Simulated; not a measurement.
# V_Br in LiBr: formation energy and charge states

A Br vacancy (V_Br) in LiBr (Fm3̄m), in a supercell of 128 atoms. The total energies were computed with PBE. Zero on the horizontal axis is the valence edge.

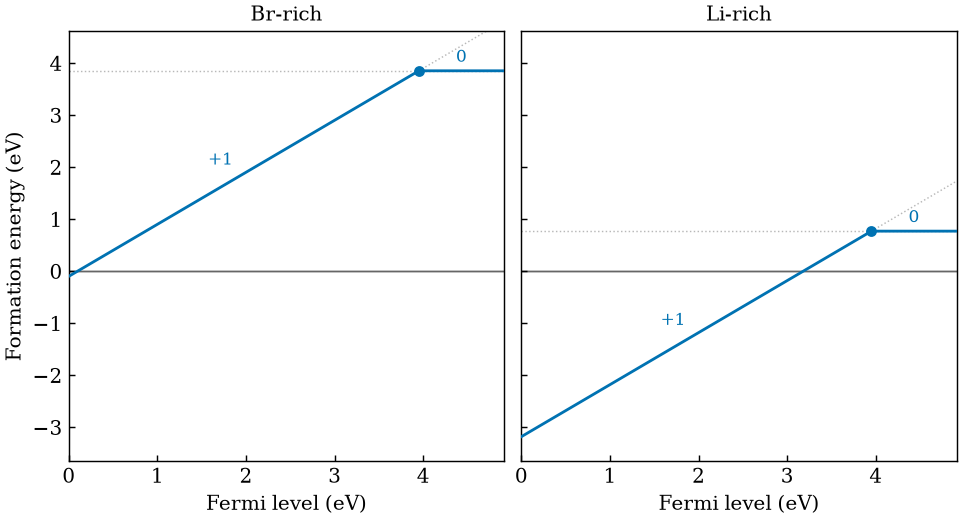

As the Fermi level rises through the gap, the lowest state goes +1 → 0. The transition level is ε(+1/0) = 3.95 eV above the valence edge. Going from Br-rich to Li-rich conditions lowers all formation energies by 3.08 eV and leaves the transition levels where they are. Dotted lines continue the other charge states. Under Br-rich and Li-rich conditions the energy falls below zero for some positions of the Fermi level, where the crystal would take up the defect by itself. Compounds other than the host aren't considered in these limits. Charge states from +1 to 0 were run. PBE gives a gap of 4.91 eV, probably less than the measured one, and it can misplace deep levels by an eV or more.

Measured cost of this study's runs, whether or not they are used above, all on 4 threads of AMD EPYC 9R45 (Zen 5), shared host:

| run | level | formula | atoms | charge | k-mesh | cutoff | wall time |
| --- | --- | --- | --- | --- | --- | --- | --- |
| relaxation of atoms | PBE | Li64Br63 | 127 | +1 | 1×1×1 | 420 eV | 38 s |
| relaxation of atoms | PBE, spin-polarised | Li64Br63 | 127 | 0 | 1×1×1 | 420 eV | 69 s |
| SCF | PBE | LiBr | 2 | 0 | 4×4×4 | 420 eV | 0.14 s |
| SCF, from a saved state | PBE | Li64Br63 | 127 | +1 | 1×1×1 | 420 eV | 9 s |
| SCF, from a saved state | PBE, spin-polarised | Li64Br63 | 127 | 0 | 1×1×1 | 420 eV | 36 s |
| SCF and fields at the nuclei, from a saved state | PBE, spin-polarised | Li64Br63 | 127 | 0 | 1×1×1 | 420 eV | 26 s |
| SCF and bands | PBE | LiBr | 2 | 0 | 4×4×4 | 420 eV | 0.29 s |
| place-levels (post-processing) | PBE | Li64Br63 | 127 | 0 | – | – | 0.21 s |

Each time is that of one step. Some steps read the files of earlier runs, which need not all be listed here.
